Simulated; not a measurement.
Input of the run:

```
crystal:
  lattice:
    - [3.5388635356, 2.0431638149, 2.8800263126]
    - [-3.5388635356, 2.0431638149, 2.8800263126]
    - [0.0, -4.0863276298, 2.8800263126]
  atoms:
    - { symbol: Bi, position: [0.0, 0.5, 0.5] }
    - { symbol: Bi, position: [0.5, 0.5, 0.0] }
    - { symbol: Bi, position: [0.5, 0.0, 0.5] }
    - { symbol: Eu, position: [0.0, 0.0, 0.0], spin: 6.0 }
basis:
  ecutwfc: 420
  ecutrho_ratio: 4
kpoints:
  mp_grid: { grid: [6, 6, 6] }
hamiltonian:
  xc: pbesol
  hubbard:
    sites: [{ species: Eu, l: f, u_eff: linear-response, starting_u: 6.0 }]
    lr: { qmesh: [2, 2, 2] }
scf:
  occupations: { method: gaussian, width: 0.05 }
output:
  forces: true
  stress: true
  eigenvalues: true
  populations: true
  hubbard: { sites: [{ species: Eu, l: f }] }
  dos: { projected: true, de: 0.02 }
  write_density: true
  write_potential: true
  elf: true
  volumetric_format: npy
magnetization:
  spin_polarized: true
checkpoint:
  read: start.run
  write: ck
  compress: false
  write_wavefunctions: false
  write_every: 100000
```

Run as:
```bash
dft run input.yaml --threads 4 --pin off --max-ram 6144MiB --backend cpu --events-out ev --progress --plain --runs-dir out
```

What does the calculation give for the electronic structure?

It is a metal. The density of states at the Fermi level is about 2.1 per eV and cell (mean within 0.25 eV), or 0.53 per atom. By projected weight, the states within 0.3 eV of the Fermi level are Bi 6p (75 %) and Eu 5d (15 %). At the Fermi level spin up gives about 1 and spin down about 1.1 states per eV, a polarisation (up − down)/(up + down) of about 0.0. The two spin channels differ: the cell has a net moment of 7.0 μB, with spin up in the majority.

Spin-orbit coupling is left out, which matters for Bi and Eu.

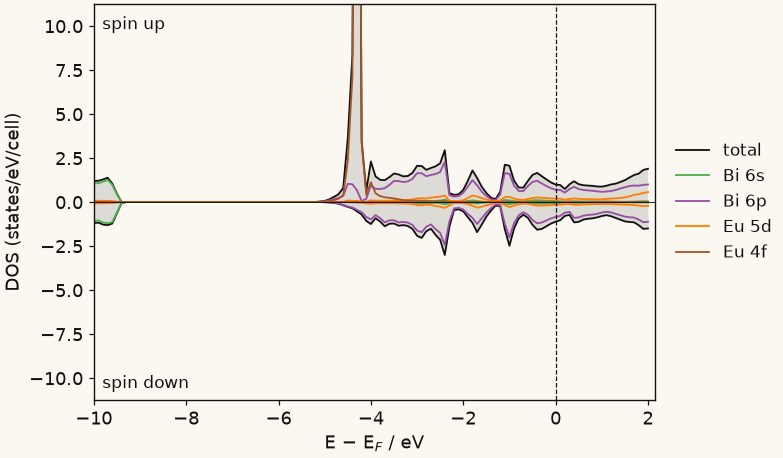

Density of states. Energies are counted from the Fermi level. The partial curves are projected on Löwdin-orthogonalised atomic shells. Spin-down states are drawn negative.

Time and hardware: the calculation behind this (4 atoms in its input) took 2 min of wall time on 4 threads of Arm Neoverse V2, with a peak memory of 1.8 GiB. The host was shared, so the time is rough. The program was a development build.
